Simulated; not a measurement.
# Se on the O site in SrO: how the atoms around it move

Se on the O site in SrO, a crystal with space group Fm3̄m: charge state −1, in a supercell of 54 atoms whose total spin moment was set to 1 μB. The atoms were relaxed with r²SCAN.

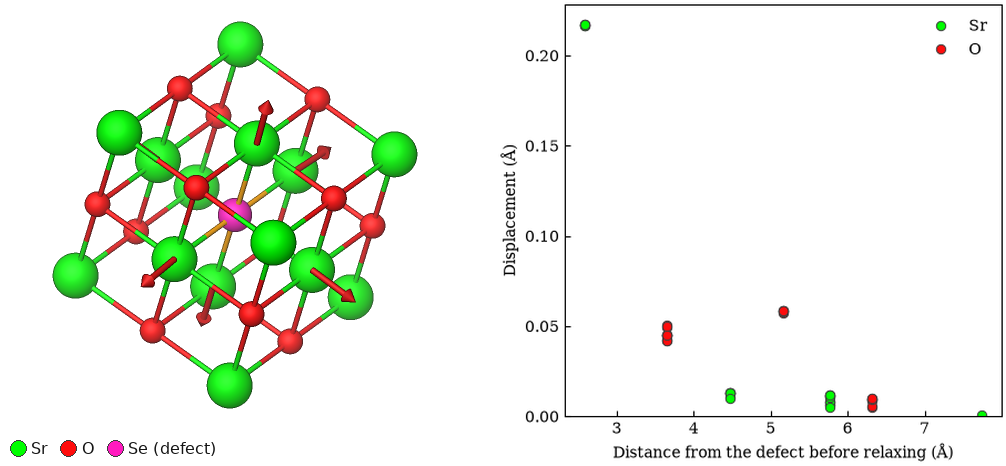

Left: the surroundings of the defect before relaxing, with arrows 7 times as long as the displacements. Right: how far each other atom moves.

The nearest neighbours of the Se atom are six Sr. Their distance from it grows from 2.58 to 2.80 Å on average. The largest displacement of another atom is 0.22 Å; beyond 5.5 Å, half the shortest distance between a defect and its periodic image, no atom moves by more than 0.02 Å.

The run (relaxation of atoms, r2SCAN, spin-polarised, Sr27SeO26, 54 atoms, charge -1, k-mesh 1×1×1, cutoff 500 eV) took 6.1 min on 4 threads of Arm Neoverse V2, shared host.
